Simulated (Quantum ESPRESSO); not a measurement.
**PtSe2 (Sudovikovite): what a setting does to the phonons**

Wanted: convergence of the phonon frequencies of PtSe2 (Sudovikovite).

Program: Quantum ESPRESSO 7.5. Level of theory: DFT LDA, scalar-relativistic, plane waves, JTH PAW pseudopotentials. Results are calculated unless marked as measured.

The database entry behind the starting cell has ideal inner coordinates that were not refined, so it need not match the best structure at ambient conditions.

## Step 1: The starting structure

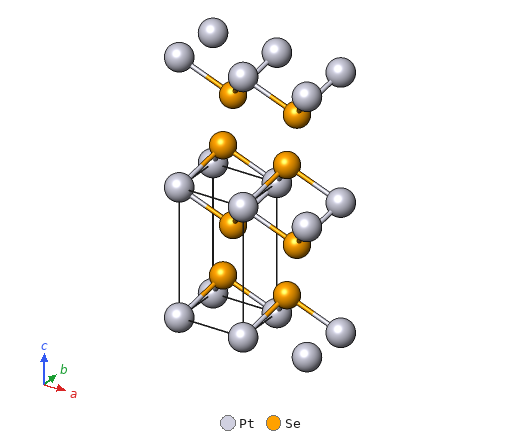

The starting structure, seen slightly off an axis (platinum light grey, selenium orange). 2×1×2 cells are drawn. Bonds to atoms that aren't drawn are left out. Some periodic images of atoms are drawn too.

## Step 2: A first look

Before anything dear is run, a loose run with smearing shows whether this is a metal and how far the cell is from rest.

Contents of probe.in:

```
&CONTROL
  calculation = 'scf'
  prefix      = 'x'
  outdir      = './tmp'
  pseudo_dir  = './pseudo'
  tprnfor     = .true.
  tstress     = .true.
  verbosity   = 'high'
/
&SYSTEM
  ibrav       = 0
  nat         = 3
  ntyp        = 2
  ecutwfc     = 40.0
  ecutrho     = 200.0
  occupations = 'smearing'
  smearing    = 'gaussian'
  degauss     = 0.01
/
&ELECTRONS
  conv_thr         = 1.0d-07
  mixing_beta      = 0.7
  electron_maxstep = 100
/
ATOMIC_SPECIES
 Pt    195.0840  Pt.upf
 Se     78.9710  Se.upf
CELL_PARAMETERS angstrom
     3.724000000    0.000000000    0.000000000
    -1.862000000    3.225078600    0.000000000
     0.000000000    0.000000000    5.062000000
ATOMIC_POSITIONS crystal
 Pt     0.000000000   0.000000000   0.000000000
 Se     0.333333330   0.666666670   0.250000000
 Se     0.666666670   0.333333330   0.750000000
K_POINTS automatic
 6 6 4 0 0 0
```

Run with:

```console
> OMP_NUM_THREADS=1 mpirun -n 4 pw.x -nk 4 -in probe.in > probe.out
```

Log:

```text
[banners, grids, parts of the stress and lines that vanish by symmetry left out]
Program PWSCF v.7.5
     file Pt.upf: wavefunction(s)  6S 0S 6P 0P 5D 0D renormalized
     file Se.upf: wavefunction(s)  0S 4P 0P renormalized
[...]
kinetic-energy cutoff     =      40.0000  Ry
     charge density cutoff     =     200.0000  Ry
     scf convergence threshold =      1.0E-07
[...]
Exchange-correlation= SLA PW NOGX NOGC
                           (   1   4   0   0   0   0   0)
[...]
12 Sym. Ops., with inversion, found
[...]
(     0          1          0      )
                  (     0          0          1      )
[...]
(  0.0000000  1.0000000  0.0000000 )
                  (  0.0000000  0.0000000  1.0000000 )
[...]
(    -1         -1          0      )
[...]
(    -1          0          0      )
                  (     0          0          1      )
[...]
( -0.8660254 -0.5000000  0.0000000 )
                  (  0.0000000  0.0000000  1.0000000 )
[...]
number of k points=    24  Gaussian smearing, width (Ry)=  0.0100
[...]
End of self-consistent calculation
[...]
the Fermi energy is     9.6958 ev
!    total energy              =   -1092.75810163 Ry
[...]
convergence has been achieved in   9 iterations
[...]
atom    1 type  1   force =    -0.00000000    0.00000000    0.00000000
     atom    2 type  2   force =    -0.00000000   -0.00000000    0.00968742
     atom    3 type  2   force =     0.00000000    0.00000000   -0.00968742
[...]
Total force =     0.013700     Total SCF correction =     0.000074
[...]
total   stress  (Ry/bohr**3)                   (kbar)     P=       -1.72
[...]
XML data file, charge density, pseudopotentials, collected wavefunctions

   JOB DONE.
```

It took 4.8 s on 4 MPI ranks of Arm Neoverse V1, shared host; 19 s of CPU time.

Numbers from this step:

```yaml
volume_per_atom: 20.27 Å³
pressure: -0.1720 GPa
gap_on_the_k_mesh: 0 eV
```

No gap opens on this mesh, so smearing is kept; the start stands at -0.17 GPa.

## Step 3: Relaxing the cell and atoms

The relaxation runs at a cutoff a fifth above that of the response, since stress converges more slowly with the basis than frequencies do. Forces and stress are brought to rest with tight thresholds.

Contents of relax.in:

```
&CONTROL
  calculation   = 'vc-relax'
  prefix        = 'x'
  outdir        = './tmp'
  pseudo_dir    = './pseudo'
  tprnfor       = .true.
  tstress       = .true.
  forc_conv_thr = 2.0d-05
  etot_conv_thr = 1.0d-07
  nstep         = 40
/
&SYSTEM
  ibrav       = 0
  nat         = 3
  ntyp        = 2
  ecutwfc     = 48
  ecutrho     = 240.0
  occupations = 'smearing'
  smearing    = 'mv'
  degauss     = 0.02
/
&ELECTRONS
  conv_thr         = 1.0d-11
  mixing_beta      = 0.7
  electron_maxstep = 100
/
&IONS
/
&CELL
  press_conv_thr = 0.2
/
ATOMIC_SPECIES
 Pt    195.0840  Pt.upf
 Se     78.9710  Se.upf
CELL_PARAMETERS angstrom
     3.724000000    0.000000000    0.000000000
    -1.862000000    3.225078600    0.000000000
     0.000000000    0.000000000    5.062000000
ATOMIC_POSITIONS crystal
 Pt     0.000000000   0.000000000   0.000000000
 Se     0.333333330   0.666666670   0.250000000
 Se     0.666666670   0.333333330   0.750000000
K_POINTS automatic
 12 12 8 0 0 0
```

Run with:

```console
> OMP_NUM_THREADS=1 mpirun -n 4 pw.x -nk 4 -in relax.in > relax.out
```

Log:

```text
[banners, grids, parts of the stress and lines that vanish by symmetry left out]
[banner, memory and clock lines left out]
Program PWSCF v.7.5

[...]
kinetic-energy cutoff     =      48.0000  Ry
     charge density cutoff     =     240.0000  Ry
     scf convergence threshold =      1.0E-11
[...]
energy convergence thresh.=      1.0E-07
     force convergence thresh. =      2.0E-05
     press convergence thresh. =      2.0E-01
     Exchange-correlation= SLA PW NOGX NOGC
                           (   1   4   0   0   0   0   0)
[...]
12 Sym. Ops., with inversion, found
[...]
number of k points=   131  Marzari-Vanderbilt smearing, width (Ry)=  0.0200
[...]
End of self-consistent calculation
[...]
the Fermi energy is     9.6781 ev
!    total energy              =   -1092.75800251 Ry
[...]
convergence has been achieved in  13 iterations
[...]
atom    1 type  1   force =     0.00000000   -0.00000000    0.00000000
     atom    2 type  2   force =     0.00000000    0.00000000    0.00837602
     atom    3 type  2   force =    -0.00000000    0.00000000   -0.00837602
     Total force =     0.011845     Total SCF correction =     0.000000
[...]
total   stress  (Ry/bohr**3)                   (kbar)     P=       -1.39
[...]
number of bfgs steps    =   0
[...]
CELL_PARAMETERS (angstrom)
[...]
ATOMIC_POSITIONS (crystal)
Pt               0.0000000000       -0.0000000000        0.0000000000
Se               0.3333333300        0.6666666700        0.2508756223
Se               0.6666666700        0.3333333300        0.7491243777
[...]
New effective cutoffs (rho, wfc):  240.17   48.16
[...]
End of self-consistent calculation
[...]
the Fermi energy is     9.6824 ev
!    total energy              =   -1092.75819011 Ry
[...]
convergence has been achieved in   9 iterations
[...]
atom    1 type  1   force =    -0.00000000    0.00000000    0.00000000
     atom    2 type  2   force =     0.00000000    0.00000000    0.00683320
     atom    3 type  2   force =    -0.00000000   -0.00000000   -0.00683320
     Total force =     0.009664     Total SCF correction =     0.000002
[...]
total   stress  (Ry/bohr**3)                   (kbar)     P=       -4.08
[...]
number of bfgs steps    =   1
[...]
WARNING: bfgs curvature condition failed, Theta= 0.901
[...]
CELL_PARAMETERS (angstrom)
[...]
ATOMIC_POSITIONS (crystal)
Pt               0.0000000000        0.0000000000        0.0000000000
[...]
New effective cutoffs (rho, wfc):  241.10   48.45
[...]
End of self-consistent calculation
[...]
the Fermi energy is     9.7131 ev
!    total energy              =   -1092.75844736 Ry
[...]
convergence has been achieved in   8 iterations
[...]
atom    1 type  1   force =     0.00000000   -0.00000000    0.00000000
     atom    2 type  2   force =     0.00000000    0.00000000    0.00542880
     atom    3 type  2   force =    -0.00000000   -0.00000000   -0.00542880
     Total force =     0.007677     Total SCF correction =     0.000001
[...]
total   stress  (Ry/bohr**3)                   (kbar)     P=       -5.96
[...]
number of bfgs steps    =   2
[...]
CELL_PARAMETERS (angstrom)
[...]
ATOMIC_POSITIONS (crystal)
[...]
!    total energy              =   -1092.76064330 Ry
[...]
convergence has been achieved in   7 iterations
[...]
Total force =     0.000043     Total SCF correction =     0.000000
[...]
total   stress  (Ry/bohr**3)                   (kbar)     P=        0.14
[...]
number of bfgs steps    =  11
[...]
the Fermi energy is    10.4572 ev
!    total energy              =   -1092.76064340 Ry
[...]
convergence has been achieved in   6 iterations
[...]
Total force =     0.000064     Total SCF correction =     0.000000
[...]
total   stress  (Ry/bohr**3)                   (kbar)     P=        0.11
[...]
number of bfgs steps    =  12
[...]
New effective cutoffs (rho, wfc):  268.42   54.39
[...]
the Fermi energy is    10.4571 ev
!    total energy              =   -1092.76064341 Ry
[...]
convergence has been achieved in   7 iterations
[...]
atom    2 type  2   force =    -0.00000000   -0.00000000    0.00002093
     atom    3 type  2   force =     0.00000000    0.00000000   -0.00002093
     Total force =     0.000030     Total SCF correction =     0.000000
[...]
total   stress  (Ry/bohr**3)                   (kbar)     P=        0.06
[...]
number of bfgs steps    =  13
[...]
small trust_radius: resetting bfgs history
[...]
CELL_PARAMETERS (angstrom)
[...]
ATOMIC_POSITIONS (crystal)
[...]
New effective cutoffs (rho, wfc):  268.42   54.39
[...]
End of self-consistent calculation
[...]
the Fermi energy is    10.4566 ev
!    total energy              =   -1092.76064342 Ry
[...]
convergence has been achieved in   8 iterations
[...]
atom    1 type  1   force =    -0.00000000    0.00000000    0.00000000
     atom    2 type  2   force =    -0.00000000   -0.00000000    0.00000348
     atom    3 type  2   force =     0.00000000    0.00000000   -0.00000348
     Total force =     0.000005     Total SCF correction =     0.000000
[...]
total   stress  (Ry/bohr**3)                   (kbar)     P=        0.01
[...]
bfgs converged in  15 scf cycles and  14 bfgs steps
[...]
End of BFGS Geometry Optimization
     Final enthalpy           =   -1092.7606434164 Ry
     File ./tmp/x.bfgs deleted, as requested
[...]
CELL_PARAMETERS (angstrom)
[...]
ATOMIC_POSITIONS (crystal)
[...]
Se               0.3333333300        0.6666666700        0.2657378059
Se               0.6666666700        0.3333333300        0.7342621941
[...]
Final scf calculation at the relaxed structure.
[...]
kinetic-energy cutoff     =      48.0000  Ry
     charge density cutoff     =     240.0000  Ry
     scf convergence threshold =      1.0E-13
[...]
press convergence thresh. =      2.0E-01
     Exchange-correlation= SLA PW NOGX NOGC
                           (   1   4   0   0   0   0   0)
[...]
12 Sym. Ops., with inversion, found
[...]
number of k points=   131  Marzari-Vanderbilt smearing, width (Ry)=  0.0200
[...]
c_bands:  1 eigenvalues not converged
     c_bands:  1 eigenvalues not converged
     c_bands:  1 eigenvalues not converged
     c_bands:  1 eigenvalues not converged
[...]
c_bands:  1 eigenvalues not converged
     c_bands:  5 eigenvalues not converged
[...]
End of self-consistent calculation
[...]
the Fermi energy is    10.4566 ev
!    total energy              =   -1092.76063056 Ry
[...]
convergence has been achieved in  25 iterations
[...]
atom    1 type  1   force =    -0.00000000    0.00000000    0.00000000
     atom    2 type  2   force =    -0.00000000    0.00000000    0.00000526
     atom    3 type  2   force =    -0.00000000   -0.00000000   -0.00000526
     Total force =     0.000007     Total SCF correction =     0.000000
[...]
total   stress  (Ry/bohr**3)                   (kbar)     P=        0.06
[...]
XML data file, charge density, pseudopotentials, collected wavefunctions
```

The job ended after 5.2 min (4 MPI ranks; 21 min of CPU time).

The steps of the relaxation:

```
step  energy less that of the first step (eV)  largest force (eV/Å)  pressure (GPa)  volume (Å³)
   1                                   0.0000                0.2154           -0.14        60.80
   2                                  -0.0026                0.1757           -0.41        60.75
   3                                  -0.0061                0.1396           -0.60        60.61
   4                                  -0.0106                0.1057           -0.71        60.35
   5                                  -0.0167                0.0694           -0.76        59.96
   6                                  -0.0243                0.0267           -0.71        59.36
   7                                  -0.0323                0.0284           -0.47        58.48
   8                                  -0.0348                0.0907            0.06        57.40
   9                                  -0.0353                0.0589           -0.08        57.69
  10                                  -0.0356                0.0412           -0.07        57.73
  11                                  -0.0358                0.0200           -0.03        57.72
  12                                  -0.0359                0.0008            0.01        57.70
  13                                  -0.0359                0.0012            0.01        57.69
  14                                  -0.0359                0.0005            0.01        57.69
  15                                  -0.0359                0.0001            0.00        57.69
  16                                  -0.0358                0.0001            0.01        57.69
```

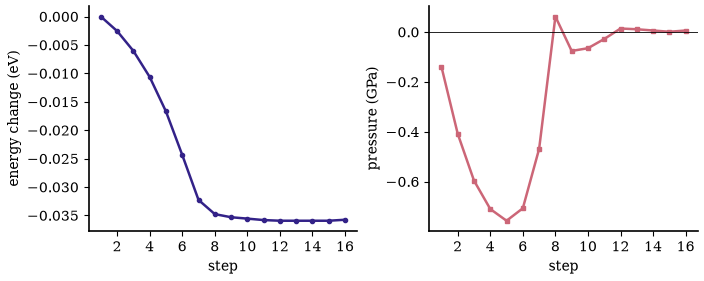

Energy and pressure along the relaxation.

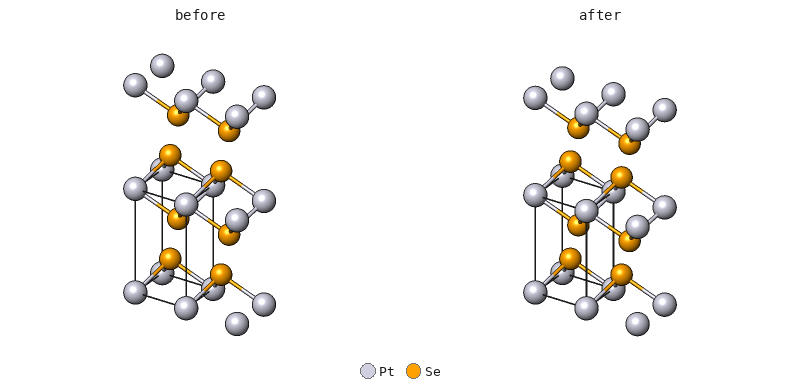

Before and after, at one scale. Bonds to atoms that aren't drawn are left out.

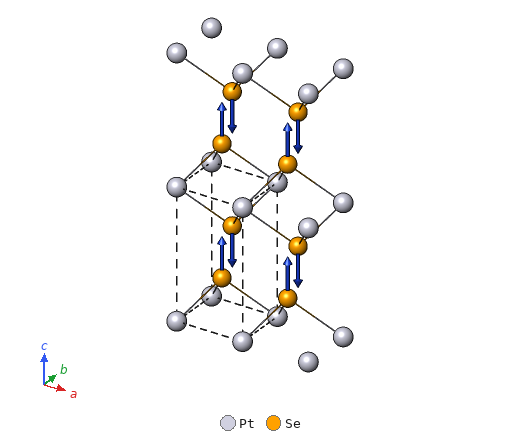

Displacements in the relaxation, exaggerated, measured against the changing cell; the longest in the cell stands for 0.07 Å. Bonds to atoms that aren't drawn are left out. 2×1×2 cells are drawn. Some periodic images of atoms are drawn too.

```
conventional cell, symmetrised  before  after  change
                         a (Å)   3.724  3.744  +0.5 %
                         b (Å)   3.724  3.744  +0.5 %
                         c (Å)   5.062  4.752  -6.1 %
              volume (Å³/atom)   20.27  19.23  -5.1 %
```

The atoms that moved most (Å, as changes of fractional coordinates times the final cell):

```
atom     dx     dy      dz  length
 Se2  0.000  0.000   0.075   0.075
 Se3  0.000  0.000  -0.075   0.075
```

The relaxed structure:

```
CELL_PARAMETERS angstrom
3.74406 0.00000 0.00000
-1.87203 3.24246 0.00000
0.00000 0.00000 4.75224
ATOMIC_POSITIONS crystal
Pt 0.00000 0.00000 0.00000
Se 0.33333 0.66667 0.26574
Se 0.66667 0.33333 0.73426
```

The last row of the table of steps is pw.x's closing run on a basis chosen anew for the final cell, so its energy can jump.

Numbers from this step:

| Quantity | Value |
| --- | --- |
| volume per atom | 19.23 Å³ |
| pressure | 0.005667 GPa |

The volume changes by -5.1 % from the cell with which this run began.

## Step 4: Self-consistent run for the response

Perturbation theory inherits every error of the wavefunctions, so the threshold is set near the limit of the arithmetic. Smearing stays on, as the first look found no gap above 0.3 eV.

Contents of scf.in:

```
&CONTROL
  calculation = 'scf'
  prefix      = 'x'
  outdir      = './tmp'
  pseudo_dir  = './pseudo'
  tprnfor     = .true.
  tstress     = .true.
/
&SYSTEM
  ibrav       = 0
  nat         = 3
  ntyp        = 2
  ecutwfc     = 40.0
  ecutrho     = 200.0
  occupations = 'smearing'
  smearing    = 'mv'
  degauss     = 0.02
/
&ELECTRONS
  conv_thr         = 1.0d-12
  mixing_beta      = 0.7
  electron_maxstep = 100
/
ATOMIC_SPECIES
 Pt    195.0840  Pt.upf
 Se     78.9710  Se.upf
CELL_PARAMETERS angstrom
     3.744064687    0.000000000    0.000000000
    -1.872032344    3.242455132    0.000000000
     0.000000000    0.000000000    4.752239874
ATOMIC_POSITIONS crystal
 Pt     0.000000000   0.000000000   0.000000000
 Se     0.333333333   0.666666667   0.265737806
 Se     0.666666667   0.333333333   0.734262194
K_POINTS automatic
 12 12 8 0 0 0
```

Run with:

```console
> OMP_NUM_THREADS=1 mpirun -n 4 pw.x -nk 4 -in scf.in > scf.out
```

Log:

```text
[banners, grids, parts of the stress and lines that vanish by symmetry left out]
[banner, memory and clock lines left out]
Program PWSCF v.7.5

[...]
kinetic-energy cutoff     =      40.0000  Ry
     charge density cutoff     =     200.0000  Ry
     scf convergence threshold =      1.0E-12
[...]
Exchange-correlation= SLA PW NOGX NOGC
                           (   1   4   0   0   0   0   0)
[...]
12 Sym. Ops., with inversion, found
[...]
number of k points=   131  Marzari-Vanderbilt smearing, width (Ry)=  0.0200
[...]
End of self-consistent calculation
[...]
the Fermi energy is    10.4569 ev
!    total energy              =   -1092.76050219 Ry
[...]
convergence has been achieved in  13 iterations
[...]
atom    1 type  1   force =     0.00000000   -0.00000000    0.00000000
     atom    2 type  2   force =    -0.00000000   -0.00000000    0.00002716
     atom    3 type  2   force =     0.00000000    0.00000000   -0.00002716
     Total force =     0.000038     Total SCF correction =     0.000000
[...]
total   stress  (Ry/bohr**3)                   (kbar)     P=       -0.40
[...]
XML data file, charge density, pseudopotentials, collected wavefunctions
```

Run time: 24 s. Hardware: 4 MPI ranks; 97 s of CPU time.

Read from the output:

| Property | Result |
| --- | --- |
| pressure | -0.04 GPa |

The cell stands at -0.04 GPa, close enough for phonons.

[end of part 1 of 7]

[Host names and launcher messages were left out of these logs when they were recorded.]

[Logs are printed without paths, hosts, clocks, repeated set-up lines and the standing remarks that a program may print on its own settings, such as how far it seeks lower states.]

[Hosts, paths, dates, database ids (printed as entryN), source tags and the programs' standing remarks are cut or masked in the printed files.]
